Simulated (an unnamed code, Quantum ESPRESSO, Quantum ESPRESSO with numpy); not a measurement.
# Quantum ESPRESSO and the unnamed code on the carriers of BeSe, part 3 of 4

Aim: do two plane-wave programs agree on the gap, masses and deformation potentials of BeSe?

Quantum ESPRESSO 7.5 and the unnamed code; DFT LDA, scalar-relativistic, plane waves, GBRV ultrasoft pseudopotentials (the session's first sound run).

So far, gap on the ground-state mesh (eV): step 2 (ground state, Quantum ESPRESSO) 2.39. Also hole density-of-states mass at 300 K (m_e): step 5 (transport from the interpolated bands, Quantum ESPRESSO) 1.63.

The database entry behind the starting cell differs from later determinations by our own check (about 1.3 % short), so it need not match the best structure at ambient conditions.

## 6. Deformation potentials, Quantum ESPRESSO

Levels of different cells share no zero. Differences between bands need none; single edges are taken against the potential at the nuclei and a deep semicore band.

Numbers from this step:

```yaml
bulk_modulus: 84.4 GPa
conduction_volume_potential: 4.543 eV, from the deepest semicore band
valence_volume_potential: 2.327 eV, from the deepest semicore band
c11: 138.5 GPa
c12: 57 GPa
c44: 70.7 GPa
shear_deformation_potential_b: -1.865 eV (Bir-Pikus, valence band at Γ)
shear_deformation_potential_d: -4.798 eV (Bir-Pikus, valence band at Γ)
u_of_the_x_valleys: 7.204 eV, Herring-Vogt Xi_u of that conduction valley
effective_acoustic_potentials: 6.66, 6.85 eV, electrons and holes, as the scattering model takes them: the volume part, with a shear part where a uniaxial potential or b and d were obtained; below cubic symmetry the r.m.s. over the strain directions that were run, each counted once
volume_deformation_potential_of_the_gap: 2.216 eV, dE_gap/dlnV
pressure_coefficient_of_the_gap: -26.3 meV/GPa
```

Central differences at +-0.01; hydro per unit volume strain; trig: xy = yz = xz; mean over a degenerate set; potential at the nuclei: smooth potential under a Gaussian of 0.2 Å, mean over atoms; neither reference gives absolute potentials. Deformation, by row:

```
strain        band  point  kx (Å⁻¹)  ky (Å⁻¹)  kz (Å⁻¹)  dE/d(strain), from the electrostatic potential at the nuclei (eV)  the same from the deepest semicore band (eV)  lowest branch less the mean (eV)  highest branch less the mean (eV)
 hydro  conduction      X    -1.236         0         0                                                              2.963                                         4.543                                 -                                  -
 hydro     valence      Γ         0         0         0                                                              0.747                                         2.327                                 0                                  0
    zz  conduction      X    -1.236         0         0                                                              0.561                                         2.144                                 -                                  -
    zz  conduction      X         0         0    -1.236                                                              7.766                                         9.349                                 -                                  -
    zz     valence      Γ         0         0         0                                                              0.749                                         2.332                            -3.731                              1.865
  trig  conduction      X    -1.236         0         0                                                              0.047                                         0.043                                 -                                  -
  trig     valence      Γ         0         0         0                                                             -0.002                                        -0.006                            -16.62                               8.31
```

One per cent more volume, by uniform scaling, moves the gap of 2.39 eV by +22 meV.

## 7. Zone-centre phonons and dielectric response, Quantum ESPRESSO

The response to fields and displacements at Γ gives ε∞, the Born charges and the optical modes.

This step: DFT LDA, scalar-relativistic, plane waves, GBRV ultrasoft pseudopotentials (Quantum ESPRESSO 7.5).

ph.in reads:

```
phonons
&inputph
   prefix = 'x'
   outdir = './tmp'
   fildyn = 'g.dyn'
   tr2_ph = 1.0d-16
   epsil = .true.
/
0.000000000 0.000000000 0.000000000
```

scf.in reads:

```
&control
   calculation = 'scf'
   prefix = 'x'
   outdir = './tmp'
   pseudo_dir = './pseudo'
   tprnfor = .true.
   tstress = .true.
/
&system
   ibrav = 0
   nat = 2
   ntyp = 2
   ecutwfc = 45.0
   ecutrho = 270.0
   occupations = 'fixed'
   nbnd = 7
/
&electrons
   conv_thr = 1.0d-12
   mixing_beta = 0.7
   electron_maxstep = 100
/
ATOMIC_SPECIES
 Be      9.0122  Be.upf
 Se     78.9710  Se.upf
CELL_PARAMETERS angstrom
     0.000000000    2.542290231    2.542290231
     2.542290231    0.000000000    2.542290231
     2.542290231    2.542290231    0.000000000
ATOMIC_POSITIONS crystal
 Be     0.000000000   0.000000000   0.000000000
 Se     0.250000000   0.250000000   0.250000000
K_POINTS automatic
 8 8 8 0 0 0
```

Launch:

```sh
$ OMP_NUM_THREADS=1 mpirun -n 4 ph.x -nk 4 -in ph.in > ph.out
```

The program printed:

```text
[banner, memory and clock lines left out]
Program PHONON v.7.5

     ./tmp/x.save/

     IMPORTANT: XC functional enforced from input :
     Exchange-correlation= PZ
                           (   1   1   0   0   0   0   0)
     Any further DFT definition will be discarded
     Please, verify this is what you really want

     G-vector sticks info

     Reading collected, re-writing distributed wavefunctions in ./tmp/

     Number and degeneracy of irreps per q-point
       N         xq(1)         xq(2)         xq(3)   N irreps
       1   0.000000000   0.000000000   0.000000000       2
        3   3

     Calculation of q =    0.0000000   0.0000000   0.0000000

     phonons

     bravais-lattice index     =            0
     lattice parameter (alat)  =       6.7942  a.u.
     unit-cell volume          =     221.7696 (a.u.)^3
     number of atoms/cell      =            2
     number of atomic types    =            2
     kinetic-energy cut-off    =      45.0000  Ry
     charge density cut-off    =     270.0000  Ry
     convergence threshold     =      1.0E-16
     beta                      =       0.7000
     number of iterations used =            4
     Exchange-correlation= PZ
                           (   1   1   0   0   0   0   0)

     celldm(1)=    6.79421  celldm(2)=    0.00000  celldm(3)=    0.00000
     celldm(4)=    0.00000  celldm(5)=    0.00000  celldm(6)=    0.00000

     crystal axes: (cart. coord. in units of alat)
               a(1) = (  0.0000  0.7071  0.7071 )
               a(2) = (  0.7071  0.0000  0.7071 )
               a(3) = (  0.7071  0.7071  0.0000 )

     reciprocal axes: (cart. coord. in units 2 pi/alat)
               b(1) = ( -0.7071  0.7071  0.7071 )
               b(2) = (  0.7071 -0.7071  0.7071 )
               b(3) = (  0.7071  0.7071 -0.7071 )

     Atoms inside the unit cell:

     Cartesian axes

     site n.  atom      mass           positions (alat units)
        1  Be      9.0122   tau(    1) = (    0.00000    0.00000    0.00000  )
        2  Se     78.9710   tau(    2) = (    0.35355    0.35355    0.35355  )

     Computing dynamical matrix for
                    q = (   0.0000000   0.0000000   0.0000000 )

     25 Sym.Ops. (with q -> -q+G )

     G cutoff =  315.7054  (  16529 G-vectors)     FFT grid: ( 36, 36, 36)
     G cutoff =  210.4703  (   9185 G-vectors)  smooth grid: ( 30, 30, 30)
     number of k points=    29
                       cart. coord. in units 2pi/alat
        k(    1) = (   0.0000000   0.0000000   0.0000000), wk =   0.0039062
        k(    2) = (   0.0883883   0.0883883  -0.0883883), wk =   0.0312500
        k(    3) = (   0.1767767   0.1767767  -0.1767767), wk =   0.0312500
        k(    4) = (   0.2651650   0.2651650  -0.2651650), wk =   0.0312500
        k(    5) = (  -0.3535534  -0.3535534   0.3535534), wk =   0.0156250
        k(    6) = (   0.1767767   0.0000000   0.0000000), wk =   0.0234375
        k(    7) = (   0.2651650   0.0883883  -0.0883883), wk =   0.0937500
        k(    8) = (   0.3535534   0.1767767  -0.1767767), wk =   0.0937500
        k(    9) = (  -0.2651650  -0.4419417   0.4419417), wk =   0.0937500
        k(   10) = (  -0.1767767  -0.3535534   0.3535534), wk =   0.0937500
        k(   11) = (  -0.0883883  -0.2651650   0.2651650), wk =   0.0937500
        k(   12) = (   0.0000000  -0.1767767   0.1767767), wk =   0.0468750
        k(   13) = (   0.3535534   0.0000000   0.0000000), wk =   0.0234375
        k(   14) = (   0.4419417   0.0883883  -0.0883883), wk =   0.0937500
        k(   15) = (  -0.1767767  -0.5303301   0.5303301), wk =   0.0937500
        k(   16) = (  -0.0883883  -0.4419417   0.4419417), wk =   0.0937500
[...]
k(   22) = (   0.3535534   0.1767767   0.0000000), wk =   0.0937500
        k(   23) = (  -0.2651650  -0.4419417   0.6187184), wk =   0.1875000
        k(   24) = (  -0.1767767  -0.3535534   0.5303301), wk =   0.0937500
        k(   25) = (  -0.1767767  -0.5303301   0.7071068), wk =   0.0937500
        k(   26) = (  -0.0883883  -0.4419417   0.6187184), wk =   0.1875000
        k(   27) = (   0.0000000  -0.3535534   0.5303301), wk =   0.0937500
        k(   28) = (  -0.7071068   0.1767767  -0.0000000), wk =   0.0468750
        k(   29) = (  -0.7071068   0.3535534   0.0000000), wk =   0.0234375

     PseudoPot. # 1 for Be read from file:
     ./pseudo/Be.upf
     Pseudo is Ultrasoft, Zval =  4.0
     Using radial grid of  769 points,  6 beta functions with:
                l(1) =   0
                l(2) =   0
                l(3) =   0
                l(4) =   1
                l(5) =   1
                l(6) =   2
     Q(r) pseudized with 10 coefficients,  rinner =    1.000   1.000   1.000
                                                       1.000   1.000

     PseudoPot. # 2 for Se read from file:
     ./pseudo/Se.upf
     Pseudo is Ultrasoft + core correction, Zval =  6.0
     Using radial grid of  877 points,  6 beta functions with:
                l(1) =   0
                l(2) =   0
                l(3) =   1
                l(4) =   1
                l(5) =   2
                l(6) =   2
     Q(r) pseudized with  8 coefficients,  rinner =    1.300   1.300   1.300
                                                       1.300   1.300

     Mode symmetry, T_d (-43m)  point group:

     Electric field:
     Dielectric constant
     Born effective charges as d Force / d E

     Atomic displacements:
     There are    2 irreducible representations

     Representation     1      3 modes -  To be done

     Representation     2      3 modes -  To be done

     Alpha used in Ewald sum =   2.8000

     Electric Fields Calculation

      thresh= 1.000E-02 alpha_mix =  0.700 |ddv_scf|^2 =  2.424E-07

      thresh= 4.924E-05 alpha_mix =  0.700 |ddv_scf|^2 =  8.100E-09

      thresh= 9.000E-06 alpha_mix =  0.700 |ddv_scf|^2 =  8.274E-11

      thresh= 9.096E-07 alpha_mix =  0.700 |ddv_scf|^2 =  4.604E-13

      thresh= 6.785E-08 alpha_mix =  0.700 |ddv_scf|^2 =  7.001E-15

      thresh= 8.367E-09 alpha_mix =  0.700 |ddv_scf|^2 =  1.258E-17

     End of electric fields calculation

          Dielectric constant in cartesian axis

          (       6.196414378       0.000000000       0.000000000 )
          (       0.000000000       6.196414378       0.000000000 )
          (       0.000000000       0.000000000       6.196414378 )

          Effective charges (d Force / dE) in cartesian axis without acoustic sum rule applied (asr)

           atom    1  Be    Mean Z*:        1.49162
      Ex  (        1.49162        0.00000       -0.00000 )
      Ey  (        0.00000        1.49162       -0.00000 )
      Ez  (       -0.00000       -0.00000        1.49162 )
           atom    2  Se    Mean Z*:       -1.49414
      Ex  (       -1.49414       -0.00000       -0.00000 )
      Ey  (       -0.00000       -1.49414       -0.00000 )
      Ez  (       -0.00000       -0.00000       -1.49414 )

          Effective charges Sum: Mean:       -0.00252
             -0.00252       -0.00000       -0.00000
             -0.00000       -0.00252       -0.00000
             -0.00000       -0.00000       -0.00252

          Effective charges (d Force / dE) in cartesian axis with asr applied:
           atom    1  Be    Mean Z*:        1.49288
      E*x (        1.49288        0.00000        0.00000 )
      E*y (        0.00000        1.49288        0.00000 )
      E*z (        0.00000        0.00000        1.49288 )
           atom    2  Se    Mean Z*:       -1.49288
      E*x (       -1.49288       -0.00000       -0.00000 )
      E*y (       -0.00000       -1.49288       -0.00000 )
      E*z (       -0.00000       -0.00000       -1.49288 )

     Representation #   1 modes #   1   2   3

     Self-consistent Calculation

      thresh= 1.000E-02 alpha_mix =  0.700 |ddv_scf|^2 =  9.315E-08

      thresh= 3.052E-05 alpha_mix =  0.700 |ddv_scf|^2 =  4.525E-09

      thresh= 6.727E-06 alpha_mix =  0.700 |ddv_scf|^2 =  2.114E-10

      thresh= 1.454E-06 alpha_mix =  0.700 |ddv_scf|^2 =  8.679E-13

      thresh= 9.316E-08 alpha_mix =  0.700 |ddv_scf|^2 =  9.470E-15

      thresh= 9.732E-09 alpha_mix =  0.700 |ddv_scf|^2 =  5.092E-17

     End of self-consistent calculation

     Convergence has been achieved

     Representation #   2 modes #   4   5   6

     Self-consistent Calculation

      thresh= 1.000E-02 alpha_mix =  0.700 |ddv_scf|^2 =  2.765E-07

      thresh= 5.259E-05 alpha_mix =  0.700 |ddv_scf|^2 =  4.936E-09

      thresh= 7.026E-06 alpha_mix =  0.700 |ddv_scf|^2 =  2.035E-10

      thresh= 1.427E-06 alpha_mix =  0.700 |ddv_scf|^2 =  3.146E-12

      thresh= 1.774E-07 alpha_mix =  0.700 |ddv_scf|^2 =  6.504E-14

      thresh= 2.550E-08 alpha_mix =  0.700 |ddv_scf|^2 =  4.404E-16

      thresh= 2.098E-09 alpha_mix =  0.700 |ddv_scf|^2 =  1.811E-17

     End of self-consistent calculation

     Convergence has been achieved

     Number of q in the star =    1
     List of q in the star:
          1   0.000000000   0.000000000   0.000000000

          Dielectric constant in cartesian axis

          (       6.196414378       0.000000000       0.000000000 )
          (       0.000000000       6.196414378       0.000000000 )
          (       0.000000000       0.000000000       6.196414378 )

          Effective charges (d Force / dE) in cartesian axis without acoustic sum rule applied (asr)

           atom    1  Be    Mean Z*:        1.49162
      Ex  (        1.49162        0.00000       -0.00000 )
      Ey  (        0.00000        1.49162       -0.00000 )
      Ez  (       -0.00000       -0.00000        1.49162 )
           atom    2  Se    Mean Z*:       -1.49414
      Ex  (       -1.49414       -0.00000       -0.00000 )
      Ey  (       -0.00000       -1.49414       -0.00000 )
      Ez  (       -0.00000       -0.00000       -1.49414 )

          Effective charges Sum: Mean:       -0.00252
             -0.00252       -0.00000       -0.00000
             -0.00000       -0.00252       -0.00000
             -0.00000       -0.00000       -0.00252

          Effective charges (d Force / dE) in cartesian axis with asr applied:
           atom    1  Be    Mean Z*:        1.49288
      E*x (        1.49288        0.00000        0.00000 )
      E*y (        0.00000        1.49288        0.00000 )
      E*z (        0.00000        0.00000        1.49288 )
           atom    2  Se    Mean Z*:       -1.49288
      E*x (       -1.49288       -0.00000       -0.00000 )
      E*y (       -0.00000       -1.49288       -0.00000 )
      E*z (       -0.00000       -0.00000       -1.49288 )

     Diagonalizing the dynamical matrix

     q = (    0.000000000   0.000000000   0.000000000 )

 **************************************************************************
     freq (    1) =      -0.074224 [THz] =      -2.475861 [cm-1]
     freq (    2) =      -0.074224 [THz] =      -2.475861 [cm-1]
     freq (    3) =      -0.074224 [THz] =      -2.475861 [cm-1]
     freq (    4) =      15.682019 [THz] =     523.095846 [cm-1]
     freq (    5) =      15.682019 [THz] =     523.095846 [cm-1]
     freq (    6) =      15.682019 [THz] =     523.095846 [cm-1]
 **************************************************************************

     Mode symmetry, T_d (-43m)  point group:

     freq (   1-   3) =         -2.5  [cm-1]   --> T_2  G_15 P_4   I+R
     freq (   4-   6) =        523.1  [cm-1]   --> T_2  G_15 P_4   I+R
```

Numbers from this step:

```
Γ frequencies : -2.48, -2.48, -2.48, 523.1, 523.1, 523.1 cm⁻¹ (negative: imaginary), no sum rule, no LO-TO term
Γ symmetry    : T_2 G_15 P_4 I+R, T_2 G_15 P_4 I+R, T_2 G_15 P_4 I+R, T_2 G_15 P_4 I+R, T_2 G_15 P_4 I+R, T_2 G_15 P_4 I+R
```

ε∞:

```
6.20 0.00 0.00
0.00 6.20 0.00
0.00 0.00 6.20
```

Born charge (rows field, columns displacement), before the sum rule (e), principal values of the symmetric part by kind of site:

```csv
atom,atoms with these values,low,middle,high,mean
Be1,1,1.49,1.49,1.49,1.49
Se2,1,-1.49,-1.49,-1.49,-1.49
```

In full for Be1:

```
1.49 0.00 0.00
0.00 1.49 0.00
0.00 0.00 1.49
```

Normalised displacements of the dynamical-matrix file; no sum rule. The modes at Γ (shares of kinetic energy by element, %):

| mode | frequency (cm⁻¹) | symmetry | Be % | Se % |
| --- | --- | --- | --- | --- |
| 1 | -2.5 | T_2 G_15 P_4 I+R | 10 | 90 |
| 2 | -2.5 | T_2 G_15 P_4 I+R | 10 | 90 |
| 3 | -2.5 | T_2 G_15 P_4 I+R | 10 | 90 |
| 4 | 523.1 | T_2 G_15 P_4 I+R | 90 | 10 |
| 5 | 523.1 | T_2 G_15 P_4 I+R | 90 | 10 |
| 6 | 523.1 | T_2 G_15 P_4 I+R | 90 | 10 |

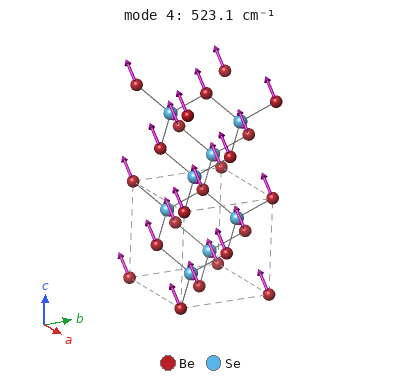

Displacement patterns of mode 4 at Γ; arrows are exaggerated. Bonds to atoms that aren't drawn are left out. 1×1×2 conventional cells are drawn. Some periodic images of atoms are drawn too.

## 8. Modes, infrared intensities and the static constant, Quantum ESPRESSO

The dynamical matrix is diagonalised with the sum rule, and the modes' dipoles give the ionic part of the static constant.

dynmat.in reads:

```
&input
   fildyn = 'g.dyn'
   asr = 'simple'
   fileig = 'dynmat.eig'
   lperm = .true.
/
```

Launch:

```sh
$ dynmat.x -in dynmat.in > dynmat.out
```

The program printed:

```text
[banner, memory and clock lines left out]
Program DYNMAT v.7.5

     Reading Dynamical Matrix from file g.dyn
     ...Force constants read
     ...epsilon and Z* read
     A direction for q was not specified:TO-LO splitting will be absent

     Polarizability (A^3 units)
     multiply by 0.366014 for Clausius-Mossotti correction
        13.589369    0.000000    0.000000
         0.000000   13.589369    0.000000
         0.000000    0.000000   13.589369

     IR activities are in (D/A)^2/amu units

# mode   [cm-1]    [THz]      IR
    1     -0.00   -0.0000    0.0000
    2      0.00    0.0000    0.0000
    3      0.00    0.0000    0.0000
    4    522.93   15.6772    6.3565
    5    522.93   15.6772    6.3565
    6    522.93   15.6772    6.3565

Electronic dielectric permittivity tensor (relative, adimensional)
         6.196414    0.000000    0.000000
         0.000000    6.196414    0.000000
         0.000000    0.000000    6.196414

 ... with zone-center polar mode contributions
         7.705011   -0.000000    0.000000
        -0.000000    7.705011   -0.000000
         0.000000   -0.000000    7.705011
```

This step gave:

| Item | Value |
| --- | --- |
| frequencies | 0, 0, 0, 522.9, 522.9, 522.9 cm⁻¹ |

Unit eigenvectors of the mass-weighted matrix after the sum rule; no LO-TO term. The modes at Γ (shares of kinetic energy by element, %):

```csv
mode,frequency (cm⁻¹),symmetry,Be %,Se %
1,0.0,T_2 G_15 P_4 I+R,10,90
2,0.0,T_2 G_15 P_4 I+R,10,90
3,0.0,T_2 G_15 P_4 I+R,10,90
4,522.9,T_2 G_15 P_4 I+R,90,10
5,522.9,T_2 G_15 P_4 I+R,90,10
6,522.9,T_2 G_15 P_4 I+R,90,10
```

Each mode apart, no LO-TO term. Infrared lines, with heights relative to the strongest:

| position (cm⁻¹) | lines merged | label | IR intensity, relative |
| --- | --- | --- | --- |
| 523 | 3 | T_2 G_15 P_4 I+R | 100 |

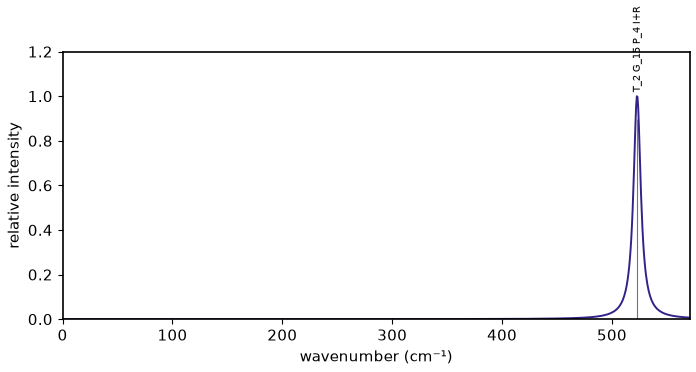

The infrared spectrum, broadened with Lorentzians of width 8 cm⁻¹; bars mark the lines.

ε₀ (ions relaxed, fixed cell):

```
7.71 0.00 0.00
0.00 7.71 0.00
0.00 0.00 7.71
```

(Continued in part 4 of 4.)

[Launcher and loader lines and one remark on files are left out of these logs.]

[Logs are printed without paths, hosts, clocks, repeated set-up lines and the standing remarks that a program may print on its own settings, such as how far it seeks lower states.]

[Hosts, paths, dates, database ids (printed as entryN), source tags and the programs' standing remarks are cut or masked in the printed files.]
